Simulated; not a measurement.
# Formation energy of Cl_F in MgF₂

Cl on an F site (Cl_F) in MgF₂ (P4₂/mnm), in a supercell of 72 atoms, by PBEsol. Formation energies are given with chemical potentials of the pure elements. For F that is the F-rich limit. Other conditions shift all charge states alike, by an amount that depends on the compounds of Cl too. Each straight piece belongs to one charge state, whose charge is the slope; dots mark the transition levels.

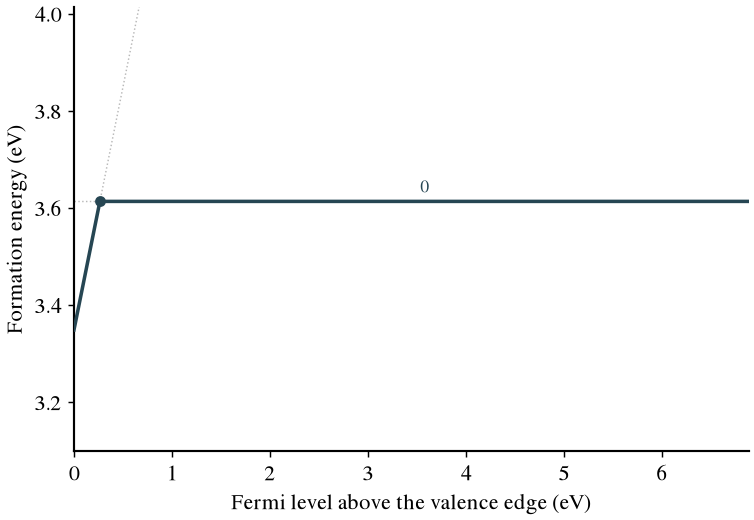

**Which charge state is the lowest with the Fermi level 4.1 eV above the valence edge, and what does the defect cost there?** 0, at 3.61 eV.

**Where is the level ε(+1/0)?** 0.26 eV above the valence edge, which is 6.62 eV below the conduction edge.

**Does it act as a donor or an acceptor when the Fermi level is in the middle of the gap?** Neither: it is neutral there.

Charge states from +1 to −1 were run. In charge state −1 carriers would sit in a band of the host, so it is left out. Charged states carry corrections for the periodic images and the potential's zero, of up to 0.53 eV. The gap of 6.89 eV is that of PBEsol, which is as a rule too small; with a hybrid functional levels can move by an eV or more too. Cl is taken from the pure element. If one of its compounds is more stable under these conditions, the defect costs more, by the same amount in every charge state.

Unless a measurement is named, the values are calculated.

Measured cost of this study's runs, whether or not they are used above, all on 4 threads of Arm Neoverse V1, shared host:

| run | level | formula | atoms | charge | k-mesh | cutoff | runs | wall time |
| --- | --- | --- | --- | --- | --- | --- | --- | --- |
| relaxation of atoms | PBEsol, spin-polarised | Mg24ClF47 | 72 | -1 | 1×1×1 | 420 eV | 1 | 2.2 min |
| relaxation of atoms | PBEsol | Mg24ClF47 | 72 | 0 | 1×1×1 | 420 eV | 1 | 69 s |
| relaxation of atoms | PBEsol, spin-polarised | Mg24ClF47 | 72 | +1 | 1×1×1 | 420 eV | 1 | 3 min |
| relaxation of atoms | PBEsol | MgF2 | 18 | 0 | 2×2×1 | 420 eV | 1 | 2 s |
| SCF and bands | PBEsol | MgF2 | 6 | 0 | 6×6×9 | 420 eV | 2 | 3 s each |
| SCF and fields at the nuclei, from a saved state | PBEsol, spin-polarised | Mg24ClF47 | 72 | -1 | 2×2×2 | 420 eV | 1 | 2.9 min |
| SCF, from a saved state | PBEsol | Mg24ClF47 | 72 | 0 | 2×2×2 | 420 eV | 3 | 78 to 83 s each |
| SCF and fields at the nuclei, from a saved state | PBEsol, spin-polarised | Mg24ClF47 | 72 | +1 | 2×2×2 | 420 eV | 1 | 3.3 min |
| SCF | PBEsol | MgF2 | 18 | 0 | 4×4×2 | 420 eV | 1 | 1.5 s |
| place-levels (post-processing) | PBEsol | Mg24ClF47 | 72 | 0 | – | – | 1 | 0.39 s |

Each time is that of one step. Some steps read the files of earlier runs, which need not all be listed here.
